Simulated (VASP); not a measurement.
# Electron bands of LaBiS₂O

LaBiS₂O (space group P4/nmm, No. 129), with a = 4.041 Å and c = 14.126 Å. The plot shows bands taken from an r²SCAN calculation with spin–orbit coupling by VASP (5 × 5 × 2 k-points). Dots are the computed points. Zero is the top of the valence band.

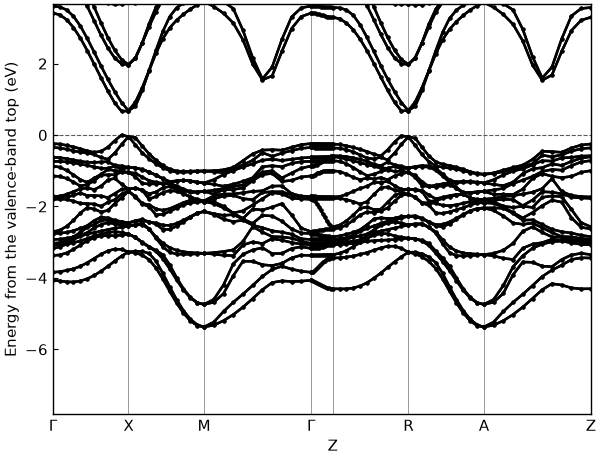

## Questions

1. Where on the path is the highest filled state?
2. Where does the lowest empty state lie?
3. Is the gap on this path direct, and how large is it?

## Answers

1. Between X and Γ (about 9 % of the way from X).
2. Between X and Γ (about 9 % of the way from X). Another minimum, between R and Z (about 9 % of the way from R), lies only 12 meV higher.
3. Direct, 0.66 eV.

Measured cost: 69 min on 8 MPI ranks of AMD EPYC 7R43 (Zen 3), shared host (VASP, SCF and bands, r2SCAN, spin-orbit, LaBiS2O, 10 atoms, k-mesh 5×5×2, cutoff 520 eV).
